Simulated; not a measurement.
# CsPbCl₃: density of states, PBE and PBEsol

CsPbCl₃ (space group Pm3̄m, No. 221), with a = 5.605 Å. The same cell was run with PBE and PBEsol. Each set counts from its own valence-band top. Curves are smoothed (Gaussian, σ = 0.1 eV).

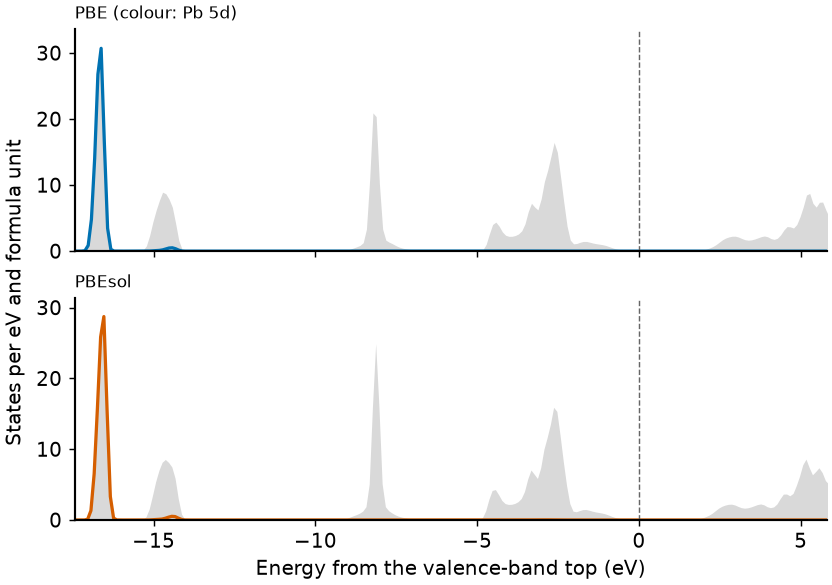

Means are taken over the group of filled bands that holds most of a shell.

```
 level  gap (eV)  mean energy of filled Pb 5d (eV)  mean energy of filled Cl 3s (eV)  mean energy of filled Cs 5s (eV)
   PBE      1.93                            −16.67                            −14.68                            −21.32
PBEsol      1.80                            −16.60                            −14.64                            −21.34
```

The gap is 0.13 eV wider with PBE. The mean energies in the table differ by less than 0.1 eV.

Spin–orbit coupling is left out. It splits the 6p states of Pb by over 1 eV, which narrows such gaps, often by several tenths of an eV. The Pb 5d level splits in two as well.

Values given without a source come from calculations.

Wall times of the underlying runs (SCF, bands and DOS, CsPbCl3, 5 atoms, k-mesh 6×6×6, cutoff 420 eV, dense mesh 8×8×8), all on 4 threads of Intel Xeon Platinum 8375C at 2.90GHz (Ice Lake), shared host:

| level | wall time |
| --- | --- |
| PBE | 10 s |
| PBEsol | 9.4 s |
